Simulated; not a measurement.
# The self-interstitial Si_i (4-fold void) in Si3N4 (P6_3/m) at charge 0

Aim: the structure, spin and electronic states of Si_i (4-fold void) in Si3N4 (P6_3/m) with charge 0. The model is a cell of 126 host atoms with 1 Si put in.

Calculated with an electronic-structure code; plane-wave PAW DFT, PBEsol; relaxation and single points of a defect supercell.

## 1. The structure

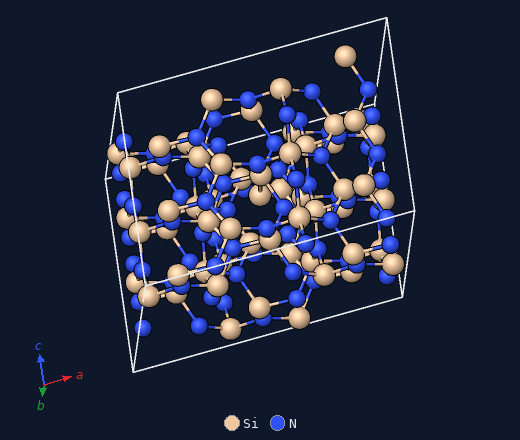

The starting structure, seen from a free direction (silicon light orange, nitrogen blue). Bonds to atoms that aren't drawn are left out. Some periodic images of atoms are drawn too.

The cell holds 127 atoms: 55 Si and 72 N. Its edges and angles: a = 13.206 Å, b = 13.206 Å, c = 8.731 Å, α = 90.0°, β = 90.0°, γ = 120.0°. It derives from Si3N4 (space group P6_3/m). Nearest the centre at fractional (0.354, 0.639, 0.218): Si127 at 0.00 Å, N25 at 2.21 Å, Si2 at 2.21 Å, N29 at 2.21 Å, N35 at 2.21 Å, N71 at 2.54 Å, Si5 at 2.58 Å, Si11 at 2.85 Å.

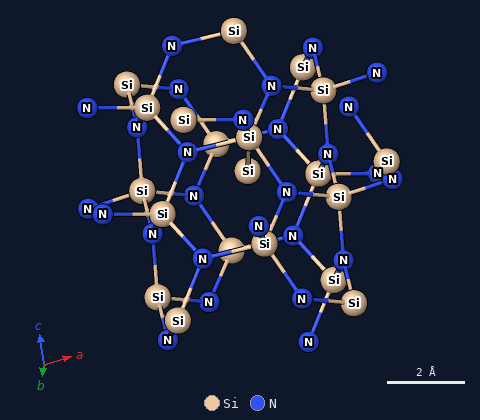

The atoms within 5 Å of the centre.

Known beforehand: the electronic dielectric constant, (4.29, 4.29, 4.37), and the static one, (8.29, 8.29, 8.25), from a response run on this crystal (DFPT, PBEsol) at that run's own cell.

The cell's shortest repeat is 8.7 Å.

## 2. Relaxing the atoms, PBEsol

Each atom starts 0.05 Å or so off its site in a random direction. Forces are taken at one point at (¼, ¼, ¼).

The input, q0.relax/input.yaml:

```yaml
crystal:
  lattice:
    - [11.43668588, 6.60297367, 0.0]
    - [-11.43668588, 6.60297367, 0.0]
    - [0.0, 0.0, 8.73076733]
  atoms:
    - { symbol: Si, position: [0.01950046, 0.80655545, 0.25] }
    - { symbol: Si, position: [0.3528338, 0.47322211, 0.25] }
    - { symbol: Si, position: [0.68616713, 0.13988878, 0.25] }
    - { symbol: Si, position: [0.21294502, 0.01950046, 0.08333333] }
    - { symbol: Si, position: [0.54627835, 0.68616713, 0.08333333] }
    - { symbol: Si, position: [0.87961168, 0.3528338, 0.08333333] }
    - { symbol: Si, position: [0.13988878, 0.45372165, 0.08333333] }
    - { symbol: Si, position: [0.47322211, 0.12038832, 0.08333333] }
    - { symbol: Si, position: [0.80655545, 0.78705498, 0.08333333] }
    - { symbol: Si, position: [0.19344455, 0.21294502, 0.25] }
    - { symbol: Si, position: [0.52677789, 0.87961168, 0.25] }
    - { symbol: Si, position: [0.86011122, 0.54627835, 0.25] }
    - { symbol: Si, position: [0.12038832, 0.6471662, 0.25] }
    - { symbol: Si, position: [0.45372165, 0.31383287, 0.25] }
    - { symbol: Si, position: [0.78705498, 0.98049954, 0.25] }
    - { symbol: Si, position: [0.31383287, 0.86011122, 0.08333333] }
    - { symbol: Si, position: [0.6471662, 0.52677789, 0.08333333] }
    - { symbol: Si, position: [0.98049954, 0.19344455, 0.08333333] }
    - { symbol: "N", position: [0.0, 0.66666667, 0.25] }
    - { symbol: "N", position: [0.33333333, 0.33333333, 0.25] }
    - { symbol: "N", position: [0.66666667, 0.0, 0.25] }
    - { symbol: "N", position: [0.0, 0.33333333, 0.08333333] }
    - { symbol: "N", position: [0.33333333, 0.0, 0.08333333] }
    - { symbol: "N", position: [0.66666667, 0.66666667, 0.08333333] }
    - { symbol: "N", position: [0.21345843, 0.45653274, 0.25] }
    - { symbol: "N", position: [0.54679176, 0.12319941, 0.25] }
    - { symbol: "N", position: [0.8801251, 0.78986608, 0.25] }
    - { symbol: "N", position: [0.09025902, 0.8801251, 0.08333333] }
    - { symbol: "N", position: [0.42359235, 0.54679176, 0.08333333] }
    - { symbol: "N", position: [0.75692569, 0.21345843, 0.08333333] }
    - { symbol: "N", position: [0.12319941, 0.57640765, 0.08333333] }
    - { symbol: "N", position: [0.45653274, 0.24307431, 0.08333333] }
    - { symbol: "N", position: [0.78986608, 0.90974098, 0.08333333] }
    - { symbol: "N", position: [0.21013392, 0.09025902, 0.25] }
    - { symbol: "N", position: [0.54346726, 0.75692569, 0.25] }
    - { symbol: "N", position: [0.87680059, 0.42359235, 0.25] }
    - { symbol: "N", position: [0.1198749, 0.21013392, 0.08333333] }
    - { symbol: "N", position: [0.45320824, 0.87680059, 0.08333333] }
    - { symbol: "N", position: [0.78654157, 0.54346726, 0.08333333] }
    - { symbol: "N", position: [0.24307431, 0.78654157, 0.25] }
    - { symbol: "N", position: [0.57640765, 0.45320824, 0.25] }
    - { symbol: "N", position: [0.90974098, 0.1198749, 0.25] }
    - { symbol: Si, position: [0.01950046, 0.80655545, 0.58333333] }
    - { symbol: Si, position: [0.3528338, 0.47322211, 0.58333333] }
    - { symbol: Si, position: [0.68616713, 0.13988878, 0.58333333] }
    - { symbol: Si, position: [0.21294502, 0.01950046, 0.41666667] }
    - { symbol: Si, position: [0.54627835, 0.68616713, 0.41666667] }
    - { symbol: Si, position: [0.87961168, 0.3528338, 0.41666667] }
    - { symbol: Si, position: [0.13988878, 0.45372165, 0.41666667] }
    - { symbol: Si, position: [0.47322211, 0.12038832, 0.41666667] }
    - { symbol: Si, position: [0.80655545, 0.78705498, 0.41666667] }
    - { symbol: Si, position: [0.19344455, 0.21294502, 0.58333333] }
    - { symbol: Si, position: [0.52677789, 0.87961168, 0.58333333] }
    - { symbol: Si, position: [0.86011122, 0.54627835, 0.58333333] }
    - { symbol: Si, position: [0.12038832, 0.6471662, 0.58333333] }
    - { symbol: Si, position: [0.45372165, 0.31383287, 0.58333333] }
    - { symbol: Si, position: [0.78705498, 0.98049954, 0.58333333] }
    - { symbol: Si, position: [0.31383287, 0.86011122, 0.41666667] }
    - { symbol: Si, position: [0.6471662, 0.52677789, 0.41666667] }
    - { symbol: Si, position: [0.98049954, 0.19344455, 0.41666667] }
    - { symbol: "N", position: [0.0, 0.66666667, 0.58333333] }
    - { symbol: "N", position: [0.33333333, 0.33333333, 0.58333333] }
    - { symbol: "N", position: [0.66666667, 0.0, 0.58333333] }
    - { symbol: "N", position: [0.0, 0.33333333, 0.41666667] }
    - { symbol: "N", position: [0.33333333, 0.0, 0.41666667] }
    - { symbol: "N", position: [0.66666667, 0.66666667, 0.41666667] }
    - { symbol: "N", position: [0.21345843, 0.45653274, 0.58333333] }
    - { symbol: "N", position: [0.54679176, 0.12319941, 0.58333333] }
    - { symbol: "N", position: [0.8801251, 0.78986608, 0.58333333] }
    - { symbol: "N", position: [0.09025902, 0.8801251, 0.41666667] }
    - { symbol: "N", position: [0.42359235, 0.54679176, 0.41666667] }
    - { symbol: "N", position: [0.75692569, 0.21345843, 0.41666667] }
    - { symbol: "N", position: [0.12319941, 0.57640765, 0.41666667] }
    - { symbol: "N", position: [0.45653274, 0.24307431, 0.41666667] }
    - { symbol: "N", position: [0.78986608, 0.90974098, 0.41666667] }
    - { symbol: "N", position: [0.21013392, 0.09025902, 0.58333333] }
    - { symbol: "N", position: [0.54346726, 0.75692569, 0.58333333] }
    - { symbol: "N", position: [0.87680059, 0.42359235, 0.58333333] }
    - { symbol: "N", position: [0.1198749, 0.21013392, 0.41666667] }
    - { symbol: "N", position: [0.45320824, 0.87680059, 0.41666667] }
    - { symbol: "N", position: [0.78654157, 0.54346726, 0.41666667] }
    - { symbol: "N", position: [0.24307431, 0.78654157, 0.58333333] }
    - { symbol: "N", position: [0.57640765, 0.45320824, 0.58333333] }
    - { symbol: "N", position: [0.90974098, 0.1198749, 0.58333333] }
    - { symbol: Si, position: [0.01950046, 0.80655545, 0.91666667] }
    - { symbol: Si, position: [0.3528338, 0.47322211, 0.91666667] }
    - { symbol: Si, position: [0.68616713, 0.13988878, 0.91666667] }
    - { symbol: Si, position: [0.21294502, 0.01950046, 0.75] }
    - { symbol: Si, position: [0.54627835, 0.68616713, 0.75] }
    - { symbol: Si, position: [0.87961168, 0.3528338, 0.75] }
    - { symbol: Si, position: [0.13988878, 0.45372165, 0.75] }
    - { symbol: Si, position: [0.47322211, 0.12038832, 0.75] }
    - { symbol: Si, position: [0.80655545, 0.78705498, 0.75] }
    - { symbol: Si, position: [0.19344455, 0.21294502, 0.91666667] }
    - { symbol: Si, position: [0.52677789, 0.87961168, 0.91666667] }
    - { symbol: Si, position: [0.86011122, 0.54627835, 0.91666667] }
    - { symbol: Si, position: [0.12038832, 0.6471662, 0.91666667] }
    - { symbol: Si, position: [0.45372165, 0.31383287, 0.91666667] }
    - { symbol: Si, position: [0.78705498, 0.98049954, 0.91666667] }
    - { symbol: Si, position: [0.31383287, 0.86011122, 0.75] }
    - { symbol: Si, position: [0.6471662, 0.52677789, 0.75] }
    - { symbol: Si, position: [0.98049954, 0.19344455, 0.75] }
    - { symbol: "N", position: [0.0, 0.66666667, 0.91666667] }
    - { symbol: "N", position: [0.33333333, 0.33333333, 0.91666667] }
    - { symbol: "N", position: [0.66666667, 0.0, 0.91666667] }
    - { symbol: "N", position: [0.0, 0.33333333, 0.75] }
    - { symbol: "N", position: [0.33333333, 0.0, 0.75] }
    - { symbol: "N", position: [0.66666667, 0.66666667, 0.75] }
    - { symbol: "N", position: [0.21345843, 0.45653274, 0.91666667] }
    - { symbol: "N", position: [0.54679176, 0.12319941, 0.91666667] }
    - { symbol: "N", position: [0.8801251, 0.78986608, 0.91666667] }
    - { symbol: "N", position: [0.09025902, 0.8801251, 0.75] }
    - { symbol: "N", position: [0.42359235, 0.54679176, 0.75] }
    - { symbol: "N", position: [0.75692569, 0.21345843, 0.75] }
    - { symbol: "N", position: [0.12319941, 0.57640765, 0.75] }
    - { symbol: "N", position: [0.45653274, 0.24307431, 0.75] }
    - { symbol: "N", position: [0.78986608, 0.90974098, 0.75] }
    - { symbol: "N", position: [0.21013392, 0.09025902, 0.91666667] }
    - { symbol: "N", position: [0.54346726, 0.75692569, 0.91666667] }
    - { symbol: "N", position: [0.87680059, 0.42359235, 0.91666667] }
    - { symbol: "N", position: [0.1198749, 0.21013392, 0.75] }
    - { symbol: "N", position: [0.45320824, 0.87680059, 0.75] }
    - { symbol: "N", position: [0.78654157, 0.54346726, 0.75] }
    - { symbol: "N", position: [0.24307431, 0.78654157, 0.91666667] }
    - { symbol: "N", position: [0.57640765, 0.45320824, 0.91666667] }
    - { symbol: "N", position: [0.90974098, 0.1198749, 0.91666667] }
    - { symbol: Si, position: [0.353657, 0.639349, 0.218405] }
  host:
    repeats: [1, 1, 3]
    atoms:
      - { symbol: Si, position: [0.01950046, 0.80655545, 0.75] }
      - { symbol: Si, position: [0.3528338, 0.47322211, 0.75] }
      # ... 40 more atoms of the perfect host
basis:
  ecutwfc: 420
  xc_grid: 2
hamiltonian:
  xc: pbesol
  pseudopotentials: { kind: paw, paw: { folder: soft_1 }, xc_functional: pbe }
kpoints:
  mp_grid: { grid: [1, 1, 1], shift: [0.25, 0.25, 0.25] }
scf:
  occupations: { method: fixed }
  max_iter: 80
output:
  forces: true
  charged_corrections:
    epsilon: [4.29, 4.29, 4.37]
    static_epsilon: [8.29, 8.29, 8.25]
    defect_position: [0.353657, 0.639349, 0.218405]
relax:
  f_tol: 0.02
  max_steps: 80
  random_displacement: { amplitude: 0.05, seed: 1336 }
checkpoint:
  write: "../q0.relax.run"
  compress: false
  write_wavefunctions: true
  write_every: 100000
```

On the command line:

```sh
> dft run input.yaml --threads 8 --pin off --max-ram 15073MiB --backend cpu --events-out ev --progress --plain --runs-dir out
```

Numbers of over 12 decimals in the logs are rounded to 6 here.

Log:

```text
[... repeated set-up lines and file paths are left out, and long positions are rounded to six places ...]
Engine: dft, aarch64-unknown-linux-gnu
Pseudopotentials: kind: paw
Pseudopotential: Si, paw, valence charge 4, recommended cutoff 420 eV (normal), soft_1/Si.paw
Pseudopotential: N, paw, valence charge 5, recommended cutoff 420 eV (normal), soft_1/N.paw
Functional definition: PBEsol
  exchange = pbesol_x
  correlation = pbesol_c
Crystal: 127 atoms, lattice volume = 1318.628 Å³
Basis set: ecut = 420 eV, 25805 PW (Γ), exchange–correlation on 180×180×120 points (8 copies of the dense FFT grid, shifted against one another)
Bands: 417, of which v1, the nominal top of the filled ones, is band 290 counted from 1 (289 counted from 0)
Symmetry: 1 space group operations
k-points: 1
Non-local potential: Si, projectors of the file, l = 0: 2, l = 1: 2, l = 2: 1
Non-local potential: N, projectors of the file, l = 0: 2, l = 1: 2, l = 2: 1
PAW form: soft (Blöchl's): semilocal exchange-correlation on the pseudo side does not see the compensation charge
PAW frozen core: Si, regenerated for the run's functional, and the local potential with it (the file was generated under x = pbe(κ = 0.804, μ = 0.219515), c = pbe(β = 0.066725))
PAW frozen core: N, regenerated for the run's functional, and the local potential with it (the file was generated under x = pbe(κ = 0.804, μ = 0.219515), c = pbe(β = 0.066725))
PAW one-centre angular grid: Si, 110 points (default); XC on 64 Gauss nodes
PAW one-centre angular grid: N, 110 points (default); XC on 64 Gauss nodes
Initial density: superposition of atomic densities (chi_scale 0.1, normalization cell, long waves kept (reshape's long-wave potential 0.21 eV rms))
Initial wavefunctions: pseudopotential atomic-orbital guess
Functional: x = pbesol(κ = 0.804, μ = 0.123457), c = pbesol(β = 0.046)
SCF iter   1: F=—  HF=-61669.264119 eV  |F-HF|=—  |Δ(HF+E_count)|=         —  Δρ=1.48e-1  dr2=3.03e2  ethr=3.10e-3  ⟨swp⟩=6.0  Hψ=1657  notcnv=0  defer=125
preconditioner: auto → Resta (q_TF=auto, 2.379 Å⁻¹)  ε∞=3.6  [insulator: Δε(μ)=1.206 eV  Ē_g=15.300 eV  n_scr=282 (ndim 8)  ℏωp=24.6 eV  f_vac=0.008  ε∞_Penn≈3.6]
SCF iter   2: F=—  HF=-61577.357170 eV  |F-HF|=—  |Δ(HF+E_count)|=    9.19e1  Δρ=4.85e-2  dr2=1.86e1  ethr=3.10e-3  ⟨swp⟩=4.0  Hψ=944  notcnv=0  defer=124
SCF iter   3: F=—  HF=-61573.816055 eV  |F-HF|=—  |Δ(HF+E_count)|=    3.54e0  Δρ=2.36e-2  dr2=4.14e0  ethr=3.10e-3  ⟨swp⟩=3.0  Hψ=304  notcnv=0  defer=124
SCF iter   4: F=—  HF=-61573.240740 eV  |F-HF|=—  |Δ(HF+E_count)|=   5.75e-1  Δρ=4.49e-3  dr2=3.85e-1  ethr=7.13e-4  ⟨swp⟩=4.0  Hψ=724  notcnv=0  defer=124
SCF iter   5: F=—  HF=-61573.203929 eV  |F-HF|=—  |Δ(HF+E_count)|=   3.68e-2  Δρ=1.75e-3  dr2=6.15e-2  ethr=6.63e-5  ⟨swp⟩=4.0  Hψ=592  notcnv=0  defer=125
SCF iter   6: F=—  HF=-61573.218517 eV  |F-HF|=—  |Δ(HF+E_count)|=   1.46e-2  Δρ=7.62e-4  dr2=1.06e-2  ethr=1.06e-5  ⟨swp⟩=5.0  Hψ=591  notcnv=0  defer=125
SCF iter   7: F=—  HF=-61573.222803 eV  |F-HF|=—  |Δ(HF+E_count)|=   4.29e-3  Δρ=2.56e-4  dr2=1.49e-3  ethr=1.84e-6  ⟨swp⟩=2.0  Hψ=587  notcnv=0  defer=125
SCF iter   8: F=—  HF=-61573.223611 eV  |F-HF|=—  |Δ(HF+E_count)|=   8.08e-4  Δρ=8.57e-5  dr2=1.80e-4  ethr=2.57e-7  ⟨swp⟩=2.0  Hψ=635  notcnv=0  defer=125
SCF iter   9: F=—  HF=-61573.223965 eV  |F-HF|=—  |Δ(HF+E_count)|=   3.54e-4  Δρ=5.69e-5  dr2=4.46e-5  ethr=3.11e-8  ⟨swp⟩=2.0  Hψ=585  notcnv=0  defer=125
SCF iter  10: F=-61573.223985 eV  HF=-61573.223982 eV  |F-HF|=2.60e-6  |Δ(HF+E_count)|=   1.76e-5  Δρ=1.58e-5  dr2=3.67e-6  ethr=1.72e-9  ⟨swp⟩=3.0  Hψ=1381  notcnv=0
SCF 1 converged in 10 iterations: F = -61573.223985 eV  dr2 = 3.67e-6
  greatest PAW one-centre occupation: 0.803 electrons in one spin orbital (limit 2), on the N atom at site 70 (counted from 0), in its partial waves of l = 0
relax step   1: F+E_penalty+E_count = -61573.22398474 eV  Δ(F+E_penalty+E_count) = +0.000e0 eV  max|allowed force component| = 4.813e0 eV/Å  Δτ_max = 0.0000 Å  (10 SCF iters, dr2 threshold 1.00e-5 eV, accepted)
[...]
relax step   2: F+E_penalty+E_count = -61577.58078706 eV  Δ(F+E_penalty+E_count) = -4.357e0 eV  max|allowed force component| = 2.228e0 eV/Å  Δτ_max = 0.1972 Å  (6 SCF iters, dr2 threshold 1.00e-4 eV, accepted)
relax step   3: F+E_penalty+E_count = -61579.78234262 eV  Δ(F+E_penalty+E_count) = -2.202e0 eV  max|allowed force component| = 4.862e-1 eV/Å  Δτ_max = 0.1585 Å  (6 SCF iters, dr2 threshold 1.00e-4 eV, accepted)
relax step   4: F+E_penalty+E_count = -61579.79563679 eV  Δ(F+E_penalty+E_count) = -1.329e-2 eV  max|allowed force component| = 7.310e-1 eV/Å  Δτ_max = 0.2000 Å  (7 SCF iters, dr2 threshold 1.48e-5 eV, accepted)
relax step   5: F+E_penalty+E_count = -61579.92267991 eV  Δ(F+E_penalty+E_count) = -1.270e-1 eV  max|allowed force component| = 1.563e-1 eV/Å  Δτ_max = 0.1166 Å  (5 SCF iters, dr2 threshold 3.34e-5 eV, accepted)
relax step   6: F+E_penalty+E_count = -61579.93117097 eV  Δ(F+E_penalty+E_count) = -8.491e-3 eV  max|allowed force component| = 7.740e-2 eV/Å  Δτ_max = 0.0178 Å  (6 SCF iters, dr2 threshold 1.53e-6 eV, accepted)
relax step   7: F+E_penalty+E_count = -61579.90568642 eV  Δ(F+E_penalty+E_count) = +2.548e-2 eV  max|allowed force component| = 4.411e-1 eV/Å  Δτ_max = 0.1060 Å  (8 SCF iters, rejected (line search))
relax step   8: F+E_penalty+E_count = -61579.93828044 eV  Δ(F+E_penalty+E_count) = -7.109e-3 eV  max|allowed force component| = 5.740e-2 eV/Å  Δτ_max = 0.0512 Å  (8 SCF iters, accepted)
relax step   9: F+E_penalty+E_count = -61579.93162135 eV  Δ(F+E_penalty+E_count) = +6.659e-3 eV  max|allowed force component| = 2.612e-1 eV/Å  Δτ_max = 0.0531 Å  (7 SCF iters, dr2 threshold 8.08e-7 eV, rejected (line search))
relax step  10: F+E_penalty+E_count = -61579.94057417 eV  Δ(F+E_penalty+E_count) = -2.294e-3 eV  max|allowed force component| = 2.084e-2 eV/Å  Δτ_max = 0.0259 Å  (7 SCF iters, accepted)
relax step  11: F+E_penalty+E_count = -61579.94095476 eV  Δ(F+E_penalty+E_count) = -3.806e-4 eV  max|allowed force component| = 2.527e-2 eV/Å  Δτ_max = 0.0201 Å  (7 SCF iters, accepted)
[...]
relax step  12: F+E_penalty+E_count = -61579.94113890 eV  Δ(F+E_penalty+E_count) = -1.841e-4 eV  max|allowed force component| = 1.944e-2 eV/Å  Δτ_max = 0.0087 Å  (6 SCF iters, accepted)
NSCF: frozen V_eff on 1 k-points
the band table was solved once a step of the walk had ended and its energy, with any forces and stress, was formed, with the checks that follow a solve (2204 applications of the Hamiltonian). They found nothing against the state; [...]
SCF converged after 6 iterations
Free energy (F): -61579.941139 eV
Harris-Foulkes:  -61579.941139 eV  (|F-HF|=2.44e-9)
Internal energy: -61579.941139 eV  (E = F + TS)
E sigma→0 (E₀):  -61579.941139 eV
Fermi energy:    10.660020 eV
--- Per-component energies (eV) ---
  E_band       = 583.959736
  E_kinetic    = 11997.612734
  E_local      = -17952.146694  (includes V_loc(G=0)·N_el)
  E_nonlocal   = 3696.208644
  E_hartree    = 6312.355278
  E_xc         = -7433.433490
  E_vxc        = -8184.100227  (∫ρ·V_xc dr)
  E_paw        = -36291.561488  (= ΣΔE_a)
  E_vpaw       = -1598.393118  (= ΣTr[D̂ρ^β])
  E_aug_tail   = 0.064618  (compensation charges beyond the density's cutoff)
  E_ewald      = -21912.799695
  E_core_change = 3.758953  (= ΣΔE_core)
  E_smearing   = -0.000000  (= −TS)
  E_closure    = 0.000000  (closes the sum)
  Σ components = -61579.941139   (vs F -61579.941139, Δ=0.00e0)
--- Forces (eV/Å), atoms counted from 1 ---
  atom   1  Si    -0.00177642    -0.00507666     0.00013401
  atom   2  Si     0.01918862     0.01002186     0.00388463
  [... 2 atoms left out ...]
  atom   5  Si    -0.00859570    -0.00107116    -0.00083172
  [... 1 atom left out ...]
  atom   7  Si    -0.00249336    -0.00500191    -0.00909349
  [... 3 atoms left out ...]
  atom  11  Si    -0.00284338    -0.00366441    -0.00351442
  [... 13 atoms left out ...]
  atom  25  N     -0.00227452    -0.00060155    -0.00673997
  [... 3 atoms left out ...]
  atom  29  N      0.00100609    -0.00336918     0.00788858
  [... 5 atoms left out ...]
  atom  35  N     -0.00131149     0.00437258     0.00171080
  [... 11 atoms left out ...]
  atom  47  Si     0.00081276    -0.01014428    -0.00186707
  [... 23 atoms left out ...]
  atom  71  N      0.00051978     0.00683394     0.00142540
  [... 55 atoms left out ...]
  atom 127  Si    -0.00834267     0.01944353    -0.00336135
  max |Σ_I F_I| component: 2.21e-5 eV/Å
--- Band table (eV) ---
  k-point 0: bands = ["-9.7438", "-9.5739", "-9.5129", "-9.1225", [... 409 left out ...] "17.2656", "17.2828", "17.2932", "17.3224"]
--- Relaxed structure (12 steps of the walk, 10 accepted, 0 SCFs on fresh bases) ---
  F+E_penalty+E_count = -61579.94113890 eV   max|allowed force component| = 1.944e-2 eV/Å
  atoms:
    - { symbol: Si, position: [0.020787, 0.806878, 0.250092] }
    - { symbol: Si, position: [0.349847, 0.481272, 0.259316] }
    [... 2 atoms left out ...]
    - { symbol: Si, position: [0.553137, 0.689348, 0.074313] }
    [... 1 atom left out ...]
    - { symbol: Si, position: [0.133595, 0.446059, 0.083937] }
    [... 3 atoms left out ...]
    - { symbol: Si, position: [0.530264, 0.887061, 0.248198] }
    [... 13 atoms left out ...]
    - { symbol: N, position: [0.196329, 0.429695, 0.250123] }
    [... 3 atoms left out ...]
    - { symbol: N, position: [0.425714, 0.549330, 0.082755] }
    [... 5 atoms left out ...]
    - { symbol: N, position: [0.536452, 0.753479, 0.245120] }
    [... 11 atoms left out ...]
    - { symbol: Si, position: [0.545631, 0.683664, 0.418281] }
    [... 23 atoms left out ...]
    - { symbol: N, position: [0.431743, 0.540921, 0.427134] }
    [... 55 atoms left out ...]
    - { symbol: Si, position: [0.356319, 0.655850, 0.174084] }
```

Wall time 2.8 min (8 threads of Arm Neoverse V2, shared host); peak memory 3.1 GiB; 21 min of CPU time.

(Continued in part 2 of 2.)

[Logs are printed without paths, hosts, clocks, repeated set-up lines and the standing remarks that a program may print on its own settings, such as how far it seeks lower states.]

[Hosts, paths, dates, database ids (printed as entryN), source tags and the programs' standing remarks are cut or masked in the printed files.]

[A defect's name tells the site on which it was built; relaxed atoms can leave that site.]

[For some hosts the program warned that the k-mesh of the response run may be too coarse for force constants and the static dielectric constant; such warnings are not shown here.]
